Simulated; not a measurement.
**Single-point calculation, with input and output: NiCl₂**

System: NiCl₂ (6 atoms in the cell).
Method: DFT PBE+U, scalar-relativistic, plane waves, PAW, Ueff = 7.2 eV on Ni d, spin-polarised.

The structure derives from an entry of the Crystallography Open Database. It belongs to a series of runs on one base structure; here: coarse mesh, to find the state of the open shells. Figures and captions count atoms from 1; the log counts them from 0 in places.

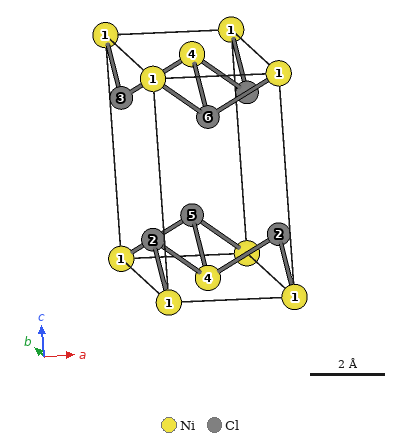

Fig. 1: The structure as given in the input (ball-and-stick view of the reduced cell, seen slightly off an axis; atoms are numbered from 1 in the order of the input). An atom can appear more than once, as a periodic image. Near neighbours in the periodic cell (some may lie outside the picture): Ni has 6 Cl at 2.43 Å; Cl has 3 Ni at 2.43 Å.

Input file
```yaml
crystal:
  lattice:
    - [3.0426781867, -1.756727889, 0.0021821494]
    - [1.0088549031, 1.756727889, 5.8276330757]
    - [-4.0676465672, 0.0, 11.6509018526]
  atoms:
    - { symbol: Ni, position: [0.0, 0.0, 0.0], spin: 2.0 }
    - { symbol: Cl, position: [0.2564279456, 0.2564279456, 0.2564930301] }
    - { symbol: Cl, position: [0.7435720544, 0.7435720544, 0.7435069699] }
    - { symbol: Ni, position: [0.0, 0.0, 0.5], spin: 2.0 }
    - { symbol: Cl, position: [0.2564279456, 0.2564279456, 0.7564930301] }
    - { symbol: Cl, position: [0.7435720544, 0.7435720544, 0.2435069699] }
basis:
  ecutwfc: 420
  ecutrho_ratio: 4
kpoints:
  mp_grid: { grid: [5, 5, 3] }
hamiltonian:
  xc: pbe
  hubbard: { sites: [{ species: Ni, l: d, u_eff: 7.2 }] }
scf:
  occupations: { method: gaussian, width: 0.05 }
output:
  forces: true
  stress: true
  eigenvalues: true
  populations: true
  hubbard: { sites: [{ species: Ni, l: d }] }
magnetization:
  spin_polarized: true
```

Hardware: 4 threads of Intel Xeon @ 2.50GHz (Skylake/Cascade Lake), 189 GiB of memory available, shared host.

Command:
```bash
dft run input.yaml --threads 4 --pin off --max-ram 9216MiB --backend cpu --events-out ev --progress --plain --runs-dir out
```

What the program printed
```
basis.fft_grid_basis auto: the FFT boxes are laid along the combinations [[1, 0, 0], [0, 1, 0], [1, -2, 1]] of the cell's own vectors, 3.513, 6.170 and 6.085 Å long. The dense box has 24×45×45 points. Along the cell's own vectors, as sized, it would have 24×45×90, 2.00 times as many. Of the 4 symmetry operations that the crystal satisfies within crystal.symmetry.tolerance (time reversal apart; of a slab, those that keep its plane) the dense box along the cell's own vectors carries 4, and the one as laid loses 2 of those. basis.fft_grid_basis: typed keeps the cell's own vectors: state it where this run's energies or levels are differenced outside the engine with another run's, or held beside a run that keeps those vectors.
Ni: projections on atomic orbitals take those of the free atom [Ne] 3s2 3p6 3d8 4s2, of charge +0.00 (hamiltonian.pseudopotentials.projection_atoms); the dataset's partial waves leave at most 1.6e-6 of an orbital's norm unspanned inside its sphere
Cl: projections on atomic orbitals take those of the free atom [Ne] 3s2 3p5, of charge +0.00 (hamiltonian.pseudopotentials.projection_atoms); the dataset's partial waves leave at most 2.1e-7 of an orbital's norm unspanned inside its sphere
Engine: dft, x86_64-unknown-linux-gnu
Pseudopotentials: kind: paw
Pseudopotential: Ni, paw, valence charge 18, recommended cutoff 420 eV (normal), Ni.paw
Pseudopotential: Cl, paw, valence charge 7, recommended cutoff 420 eV (normal), Cl.paw
Functional definition: PBE
  parameter kappa = 0.804
  parameter beta = 0.06672455060314922
  exchange = pbe_x(kappa = kappa, mu = beta*pi^2/3)
  correlation = pbe_c(beta = beta)
Crystal: 6 atoms, lattice volume = 124.583 Å³
Basis set: ecut = 420 eV, 2451 PW (Γ), FFT grids on a1, a2, a1−2a2+a3, exchange–correlation on 48×90×90 points (8 copies of the dense FFT grid, shifted against one another)
Bands: 41, of which v1, the nominal top of the filled ones, is band 32 counted from 1 (31 counted from 0)
Symmetry: 4 space group operations
Space group: C2/m (ITA 12), of the structure as read, at distance tolerance 5.0e-5 Å
Magnetic group: BNS 12.58 (UNI 65), of the structure as read, at distance tolerance 5.0e-5 Å
k-points: 38 of 75
Non-local potential: Ni, projectors of the file, l = 0: 3, l = 1: 2, l = 2: 3, l = 3: 1
Non-local potential: Cl, projectors of the file, l = 0: 2, l = 1: 2, l = 2: 2
PAW form: soft (Blöchl's): semilocal exchange-correlation on the pseudo side does not see the compensation charge
PAW one-centre angular grid: Ni, 590 points (default); XC on 64 Gauss nodes
PAW one-centre angular grid: Cl, 110 points (default); XC on 64 Gauss nodes
Initial density: superposition of atomic densities (chi_scale 0.1, normalization cell, long waves kept (reshape's long-wave potential 0.25 eV rms))
Starting moments: Σ|m| = 4 μB on 2 of 6 sites
Initial wavefunctions: pseudopotential atomic-orbital guess
Functional: x = pbe(κ = 0.804, μ = 0.2195149727645171), c = pbe(β = 0.06672455060314922)
SCF iter   1: F=—  HF=-16016.664465 eV  |F-HF|=—  |Δ(HF+E_count)|=         —  Δρ=2.75e-1 (↑6.05e-2 ↓2.75e-1)  dr2=1.35e2  dr2_m=1.41e1  M=0.899 μB ∫|m|=0.927 μB  β_m=0.30  ethr=3.10e-3  ⟨swp⟩=7.8  Hψ=12786  notcnv=0  defer=12
preconditioner: auto → Kerker (q_TF=auto, 2.442 Å⁻¹)  [metal: Δε(μ)=0.015 eV  Ē_g=13.122 eV  σ=0.050 eV  W_gap=0.16  n_scr=30 (ndim 8)  ℏωp=23.0 eV  f_vac=0.091  D(μ)=9.82/eV (n_scr^D=122)]
spin=Collinear: Kerker preconditioning applied to the charge; magnetization (m = ρ↑ − ρ↓) channel mixes plain (no charge-response kernel on spin).
SCF iter   2: F=—  HF=-15996.693310 eV  |F-HF|=—  |Δ(HF+E_count)|=    2.00e1  Δρ=5.57e-2 (↑2.58e-2 ↓5.57e-2)  dr2=1.26e1  dr2_m=1.02e0  M=3.926 μB ∫|m|=3.950 μB  β_m=0.30  ethr=3.10e-3  ⟨swp⟩=4.0  Hψ=8885  notcnv=0  defer=195
preconditioner: auto → Resta (q_TF=auto, 2.442 Å⁻¹)  ε∞=5.1  [insulator: Δε(μ)=0.085 eV  Ē_g=11.414 eV  σ=0.050 eV  W_gap=0.57  n_scr=30 (ndim 8)  ℏωp=23.0 eV  f_vac=0.063  D(μ)=1.94/eV (n_scr^D=6)  ε∞_Penn≈5.1]
spin=Collinear: Resta preconditioning applied to the charge; magnetization (m = ρ↑ − ρ↓) channel mixes plain (no charge-response kernel on spin).
SCF iter   3: F=—  HF=-15995.120310 eV  |F-HF|=—  |Δ(HF+E_count)|=    1.57e0  Δρ=3.64e-2 (↑1.85e-2 ↓3.64e-2)  dr2=2.37e0  dr2_m=3.34e-1  M=4.000 μB ∫|m|=4.044 μB  β_m=1.00  ethr=3.10e-3  ⟨swp⟩=2.5  Hψ=5142  notcnv=0  defer=328
SCF iter   4: F=—  HF=-15995.471451 eV  |F-HF|=—  |Δ(HF+E_count)|=   3.51e-1  Δρ=1.55e-2 (↑1.21e-2 ↓1.55e-2)  dr2=2.98e-1  dr2_m=1.33e-1  M=4.000 μB ∫|m|=4.124 μB  β_m=1.00  ethr=3.10e-3  ⟨swp⟩=2.9  Hψ=6584  notcnv=0  defer=350
SCF iter   5: F=—  HF=-15996.777551 eV  |F-HF|=—  |Δ(HF+E_count)|=    1.31e0  Δρ=3.35e-2 (↑4.52e-3 ↓3.35e-2)  dr2=1.76e0  dr2_m=2.58e-1  M=4.000 μB ∫|m|=4.133 μB  β_m=1.00  ethr=4.65e-4  ⟨swp⟩=3.3  Hψ=5428  notcnv=0  defer=350
SCF iter   6: F=—  HF=-15997.315208 eV  |F-HF|=—  |Δ(HF+E_count)|=   5.38e-1  Δρ=1.25e-2 (↑9.14e-3 ↓1.25e-2)  dr2=5.57e-1  dr2_m=3.75e-3  M=4.000 μB ∫|m|=4.097 μB  β_m=1.00  ethr=4.65e-4  ⟨swp⟩=2.8  Hψ=5616  notcnv=0  defer=354
SCF iter   7: F=—  HF=-15997.884078 eV  |F-HF|=—  |Δ(HF+E_count)|=   5.69e-1  Δρ=1.79e-2 (↑7.09e-3 ↓1.79e-2)  dr2=6.91e-1  dr2_m=4.02e-2  M=4.000 μB ∫|m|=4.074 μB  β_m=0.30  ethr=4.65e-4  ⟨swp⟩=3.8  Hψ=6490  notcnv=0  defer=354
Mixer restart at iter 7: flushing history
spin-set hold released at iteration 7 (site moments contracting): the magnetisation degrees of freedom join the quasi-Newton model from the next iteration; the mixer history was flushed
SCF iter   8: F=—  HF=-15998.053206 eV  |F-HF|=—  |Δ(HF+E_count)|=   1.69e-1  Δρ=4.97e-3 (↑2.05e-3 ↓4.97e-3)  dr2=1.55e-2  dr2_m=6.74e-3  M=4.000 μB ∫|m|=4.083 μB  β_m=0.37  ethr=4.65e-4  ⟨swp⟩=3.0  Hψ=5757  notcnv=0  defer=351
SCF iter   9: F=—  HF=-15998.286938 eV  |F-HF|=—  |Δ(HF+E_count)|=   2.34e-1  Δρ=5.90e-3 (↑2.78e-3 ↓5.90e-3)  dr2=1.98e-2  dr2_m=1.76e-2  M=4.000 μB ∫|m|=4.081 μB  β_m=0.19  ethr=2.43e-5  ⟨swp⟩=2.0  Hψ=5452  notcnv=0  defer=351
SCF iter  10: F=—  HF=-15998.406232 eV  |F-HF|=—  |Δ(HF+E_count)|=   1.19e-1  Δρ=4.74e-3 (↑2.41e-3 ↓4.74e-3)  dr2=1.34e-2  dr2_m=1.17e-2  M=4.000 μB ∫|m|=4.078 μB  β_m=0.35  ethr=2.43e-5  ⟨swp⟩=2.0  Hψ=5036  notcnv=0  defer=351
SCF iter  11: F=—  HF=-15998.550855 eV  |F-HF|=—  |Δ(HF+E_count)|=   1.45e-1  Δρ=1.84e-3 (↑1.84e-3 ↓9.46e-4)  dr2=2.88e-3  dr2_m=8.26e-4  M=4.000 μB ∫|m|=4.068 μB  β_m=0.68  ethr=2.09e-5  ⟨swp⟩=2.5  Hψ=6000  notcnv=0  defer=351
SCF iter  12: F=—  HF=-15998.574997 eV  |F-HF|=—  |Δ(HF+E_count)|=   2.41e-2  Δρ=1.24e-3 (↑2.58e-4 ↓1.24e-3)  dr2=1.73e-3  dr2_m=3.26e-4  M=4.000 μB ∫|m|=4.061 μB  β_m=0.84  ethr=4.50e-6  ⟨swp⟩=2.2  Hψ=6058  notcnv=0  defer=347
SCF iter  13: F=—  HF=-15998.575110 eV  |F-HF|=—  |Δ(HF+E_count)|=   1.13e-4  Δρ=2.21e-4 (↑6.23e-5 ↓2.21e-4)  dr2=6.24e-5  dr2_m=9.11e-6  M=4.000 μB ∫|m|=4.061 μB  β_m=0.92  ethr=2.71e-6  ⟨swp⟩=2.0  Hψ=4582  notcnv=0  defer=347
SCF iter  14: F=—  HF=-15998.575109 eV  |F-HF|=—  |Δ(HF+E_count)|=   6.71e-7  Δρ=3.59e-5 (↑1.26e-5 ↓3.59e-5)  dr2=3.21e-6  dr2_m=2.07e-7  M=4.000 μB ∫|m|=4.061 μB  β_m=0.96  ethr=9.75e-8  ⟨swp⟩=2.3  Hψ=4738  notcnv=0  defer=347
SCF iter  15: F=—  HF=-15998.575110 eV  |F-HF|=—  |Δ(HF+E_count)|=   3.57e-7  Δρ=1.98e-5 (↑3.60e-6 ↓1.98e-5)  dr2=6.33e-7  dr2_m=8.85e-8  M=4.000 μB ∫|m|=4.061 μB  β_m=0.98  ethr=5.02e-9  ⟨swp⟩=2.4  Hψ=3832  notcnv=0  defer=347
SCF iter  16: F=—  HF=-15998.575110 eV  |F-HF|=—  |Δ(HF+E_count)|=   6.80e-8  Δρ=8.84e-6 (↑4.59e-6 ↓8.84e-6)  dr2=1.38e-7  dr2_m=7.20e-9  M=4.000 μB ∫|m|=4.061 μB  β_m=0.97  ethr=9.89e-10  ⟨swp⟩=2.1  Hψ=4530  notcnv=0  defer=347
SCF iter  17: F=-15998.575110 eV  HF=-15998.575110 eV  |F-HF|=6.28e-9  |Δ(HF+E_count)|=   6.62e-9  Δρ=2.14e-6 (↑4.86e-7 ↓2.14e-6)  dr2=3.18e-9  dr2_m=1.31e-9  M=4.000 μB ∫|m|=4.061 μB  ethr=1.56e-10  ⟨swp⟩=11.5  Hψ=14506  notcnv=0
SCF 1 converged in 17 iterations: F = -15998.575110 eV  dr2 = 3.18e-9
  greatest PAW one-centre occupation: 1.002 electrons in one spin orbital (limit 2), on the Ni atom at site 3 (counted from 0), in its partial waves of l = 1
Symmetry: 2 space group operations
Initial density: read from a saved state, or passed on in memory by an earlier SCF of this step, an earlier step, the calling program or the single point that the run made first
Starting moments: Σ|m| = 4 μB on 2 of 6 sites; this step starts from the density that it was given
Initial wavefunctions: those read from a saved state, or passed on in memory by an earlier step or the calling program
iter 1 solved again at ethr=4.96e-12 eV; its pass at ethr=1.56e-6 eV (dr2=3.18e-9 eV) is discarded
SCF iter   1: F=—  HF=-15998.575110 eV  |F-HF|=—  |Δ(HF+E_count)|=         —  Δρ=2.14e-6 (↑4.86e-7 ↓2.14e-6)  dr2=3.17e-9  dr2_m=1.31e-9  M=4.000 μB ∫|m|=4.061 μB  ethr=4.96e-12  ⟨swp⟩=1.0  Hψ=14492  notcnv=0
preconditioner: auto → Resta (q_TF=auto, 2.442 Å⁻¹)  ε∞=4.5  [insulator: Δε(μ)=3.391 eV  Ē_g=12.353 eV  σ=0.050 eV  W_gap=1.00  n_scr=30 (ndim 8)  ℏωp=23.0 eV  f_vac=0.124  D(μ)=0.00/eV (n_scr^D=0)  ε∞_Penn≈4.5]
spin=Collinear: Resta preconditioning applied to the charge; magnetization (m = ρ↑ − ρ↓) channel mixes plain (no charge-response kernel on spin).
SCF iter   2: F=—  HF=-15998.566049 eV  |F-HF|=—  |Δ(HF+E_count)|=   9.06e-3  Δρ=1.23e-3 (↑4.94e-4 ↓1.23e-3)  dr2=3.22e-3  dr2_m=1.76e-4  M=4.000 μB ∫|m|=4.060 μB  ethr=1.56e-6  ⟨swp⟩=1.0  Hψ=12175  notcnv=0
SCF iter   3: F=—  HF=-15998.574983 eV  |F-HF|=—  |Δ(HF+E_count)|=   8.93e-3  Δρ=8.96e-5 (↑6.19e-5 ↓8.96e-5)  dr2=9.50e-6  dr2_m=2.22e-6  M=4.000 μB ∫|m|=4.061 μB  ethr=1.56e-6  ⟨swp⟩=1.0  Hψ=7426  notcnv=0
SCF iter   4: F=—  HF=-15998.575110 eV  |F-HF|=—  |Δ(HF+E_count)|=   1.26e-4  Δρ=3.03e-6 (↑1.77e-6 ↓3.03e-6)  dr2=2.24e-8  dr2_m=1.81e-9  M=4.000 μB ∫|m|=4.061 μB  ethr=1.56e-10  ⟨swp⟩=2.0  Hψ=7756  notcnv=0
an SCF along what the orbitals of the run's state read of its open shells (or to have them read: on a GPU, or by another smearing), with 2 of the crystal's symmetry operations given up, reached no lower state that the run goes on to. This is no proof of a minimum
SCF converged after 17 iterations
Magnetization: 4.0000 μB (34.0000 up, 30.0000 down)
Absolute magnetization: 4.0574 μB (∫|ρ↑−ρ↓|, with the PAW one-centre terms)
Spin contamination: 0.0039 ħ² per cell (⟨S²⟩ above its minimum at these occupations)
Per-site moments (μB) at R_I (Å): [(1.724873812256343, 1.0036502463917891), (0.10465804268017194, 1.0036502463917893), (0.10465804268017179, 1.0036502463917891), (1.7248738122563423, 1.0036502463917891), (0.10465804268017193, 1.0036502463917893), (0.10465804268017176, 1.0036502463917891)]
Free energy (F): -15998.575110 eV
Harris-Foulkes:  -15998.575110 eV  (|F-HF|=6.28e-9)
Internal energy: -15998.575110 eV  (E = F + TS)
E sigma→0 (E₀):  -15998.575110 eV
Fermi energy:    5.786593 eV
--- Per-component energies (eV) ---
  E_band       = -1155.287512
  E_kinetic    = 1190.770201
  E_local      = -12584.224563  (includes V_loc(G=0)·N_el)
  E_nonlocal   = 1393.659972
  E_hartree    = 5317.446396
  E_xc         = -591.737062
  E_vxc        = -698.230201  (∫ρ·V_xc dr)
  E_hubbard    = 1.906774  (on-site DFT+U / exact-exchange correction)
  E_vhub       = -55.752433  (the Hubbard potential's part of the band-sum identity)
  E_paw        = -5897.578498  (= ΣΔE_a)
  E_vpaw       = -1036.402394  (= ΣTr[D̂ρ^β])
  E_aug_tail   = 0.001398  (compensation charges beyond the density's cutoff)
  E_ewald      = -4828.819727
  E_smearing   = -0.000000  (= −TS)
  E_closure    = -0.000000  (closes the sum)
  Σ components = -15998.575110   (vs F -15998.575110, Δ=0.00e0)
--- Forces (eV/Å), atoms counted from 1 ---
  atom   1  Ni     0.00000000     0.00000000     0.00000000
  atom   2  Cl     0.00005238     0.00013401     0.00235009
  atom   3  Cl    -0.00005238    -0.00013401    -0.00235009
  atom   4  Ni    -0.00000000     0.00000000     0.00000000
  atom   5  Cl     0.00005238     0.00013401     0.00235009
  atom   6  Cl    -0.00005238    -0.00013401    -0.00235009
  max |Σ_I F_I| component: 0.00e0 eV/Å
--- Stress (GPa, compression-positive) ---
        1.710827      -0.007257      -0.000164
       -0.007236       1.701649      -0.001776
       -0.000285      -0.001904       1.746095
  P = ⅓ Tr σ = 1.7195 GPa (17.195 kbar)
--- Band table (eV; the first three rows and the last of 76) ---
  k-point 0 ↑: bands = ["-100.2567", "-100.2566", "-60.6248", "-60.6234", "-60.6229", "-60.6229", "-60.5881", "-60.5879", "-10.4432", "-9.5022", "-9.4824", "-9.4240", "-2.9480", "-2.9478", "-2.8464", "-2.2823", "-2.0583", "-1.9844", "-1.5097", "-1.5097", "-1.4033", "-1.2899", "0.3257", "0.4823", "0.8071", "2.3013", "2.5527", "3.5880", "3.5883", "3.7675", "4.0117", "4.0238", "4.0284", "4.0285", "9.2828", "9.5732", "11.0082", "11.4411", "13.0336", "13.8727", "13.8730"]
  k-point 1 ↑: bands = ["-100.2566", "-100.2566", "-60.6244", "-60.6234", "-60.6233", "-60.6230", "-60.5880", "-60.5879", "-10.2444", "-9.7946", "-9.4431", "-9.4309", "-2.9151", "-2.8641", "-2.8260", "-2.5044", "-1.8670", "-1.8406", "-1.5893", "-1.5409", "-1.4774", "-1.3700", "0.5961", "0.8567", "1.2140", "2.4612", "2.5855", "2.6152", "3.2340", "3.2581", "3.8453", "3.9610", "4.0083", "4.0102", "10.2316", "10.3005", "11.5986", "11.8373", "12.9279", "13.5053", "14.5042"]
  k-point 2 ↑: bands = ["-100.2566", "-100.2566", "-60.6242", "-60.6236", "-60.6232", "-60.6231", "-60.5880", "-60.5880", "-10.1778", "-9.8323", "-9.5033", "-9.4160", "-2.9044", "-2.8707", "-2.7785", "-2.6121", "-1.8137", "-1.8005", "-1.6178", "-1.5613", "-1.4618", "-1.3962", "0.6743", "0.8366", "1.5295", "2.3765", "2.7085", "2.8014", "2.9911", "3.1793", "3.5906", "3.7696", "3.9524", "4.0416", "10.3733", "10.5219", "11.9472", "12.0310", "13.0951", "13.4121", "14.6385"]
  k-point 37 ↓: bands = ["-98.0693", "-98.0693", "-58.4823", "-58.4823", "-58.4808", "-58.4808", "-58.4626", "-58.4626", "-9.4486", "-9.3503", "-9.1395", "-9.0784", "-1.2607", "-1.2341", "-0.5431", "-0.5024", "-0.3633", "-0.3354", "0.7248", "0.7360", "0.9645", "1.0835", "2.2635", "2.4361", "2.4576", "2.6134", "2.8115", "2.9274", "2.9448", "3.1426", "7.6898", "7.6996", "7.7399", "7.7910", "10.4668", "10.4697", "12.0341", "12.3633", "13.5595", "13.8931", "13.9954"]
Occupation matrices written to [file]
--- Löwdin populations: 6 sites ---
  site symbol       q [e]    m [muB]
     0     Ni     16.8695     1.6988
     1     Cl      7.4816     0.1503
     2     Cl      7.4816     0.1503
     3     Ni     16.8695     1.6988
     4     Cl      7.4816     0.1503
     5     Cl      7.4816     0.1503
  spilling = 0.005227 (of n_electrons = 64.000000)
--- Occupation matrices: 2 shells (run DFT+U table (all-electron-ortho-atomic); ε = 5.48e-3) ---
  Ni0 d_3D: site group C2h (2/m); on the run's cell Ci (-1)
  Ni0 d_3D up     Tr n = 4.9919  λ = 0.998 0.998 0.998 0.998 0.999  [5× z2 0.20 (T2g 0.60) Ag(0.60)/Ag(1.00)]
  Ni0 d_3D dn     Tr n = 3.2811  λ = 0.145 0.145 0.997 0.997 0.997  [2× yz 0.33 (Eg 1.00) Ag(0.50)/Ag(1.00) | 3× z2 0.33 (T2g 1.00) Ag(0.67)/Ag(1.00)]
  Ni3 d_3D: site group C2h (2/m); on the run's cell Ci (-1)
  Ni3 d_3D up     Tr n = 4.9919  λ = 0.998 0.998 0.998 0.998 0.999  [5× z2 0.20 (T2g 0.60) Ag(0.60)/Ag(1.00)]
  Ni3 d_3D dn     Tr n = 3.2811  λ = 0.145 0.145 0.997 0.997 0.997  [2× yz 0.33 (Eg 1.00) Ag(0.50)/Ag(1.00) | 3× z2 0.33 (T2g 1.00) Ag(0.67)/Ag(1.00)]
  Tr n, λ and their labels are of the run-group-symmetrised matrices; stabiliser: 4 of 8 elements of G0×{1,Θ} (closed), max defect 1.2e-15 at τ = 1.2e-3
```

File populations.tsv
```
# site	symbol	l	j	q_up	q_dn
# orbitals = lowdin
# n_electrons = 64.000000
# spilling = 0.005227
# projection_atom_Ni: [Ne] 3s2 3p6 3d8 4s2
# projection_atom_Cl: [Ne] 3s2 3p5
0	Ni	0_3S	-	0.999441	0.999516
0	Ni	0_4S	-	0.292928	0.287213
0	Ni	1_3P	-	2.999911	2.999880
0	Ni	2_3D	-	4.991857	3.298740
1	Cl	0_3S	-	0.973257	0.965649
1	Cl	1_3P	-	2.842686	2.700029
2	Cl	0_3S	-	0.973257	0.965649
2	Cl	1_3P	-	2.842686	2.700029
3	Ni	0_3S	-	0.999441	0.999516
3	Ni	0_4S	-	0.292928	0.287213
3	Ni	1_3P	-	2.999911	2.999880
3	Ni	2_3D	-	4.991857	3.298740
4	Cl	0_3S	-	0.973257	0.965649
4	Cl	1_3P	-	2.842686	2.700029
5	Cl	0_3S	-	0.973257	0.965649
5	Cl	1_3P	-	2.842686	2.700029
```

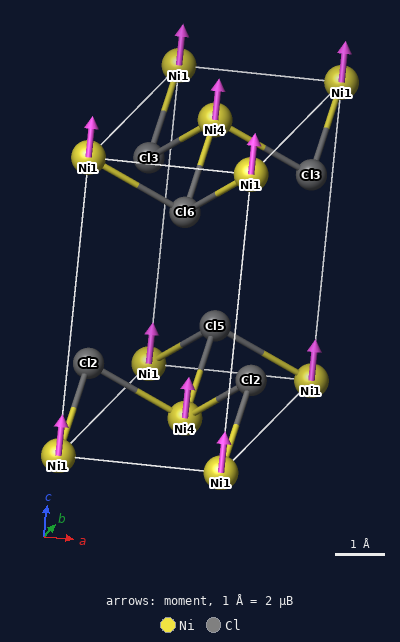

Fig. 2: Magnetic moments of the sites as pink arrows (ball-and-stick view of the reduced cell, seen slightly off an axis; atoms are numbered from 1 in the order of the input); small moments hardly show. The run is collinear, so the axis drawn is arbitrary. Site moments: Ni1, Ni4 (1.72 μB); all 4 Cl atoms (0.10 μB). They are counted near the atoms and needn't add up to the moment of the cell.

Summary

| quantity | value |
| --- | --- |
| outcome | converged |
| space group (tolerance 0.01 Å) | R-3m (166) |
| electrons treated | 64 |
| free energy | −15998.5751 eV |
| Fermi energy | 5.787 eV |
| gap on the k-point mesh | 3.39 eV |
| net moment of the cell | 4.00 μB |
| integrated absolute moment | 4.06 μB |
| pressure | 1.72 GPa |
| largest force (length of the vector) | 0.002 eV/Å |
| wall time | 68 s (CPU time 4.1 min) |
| peak memory | 1.3 GiB |
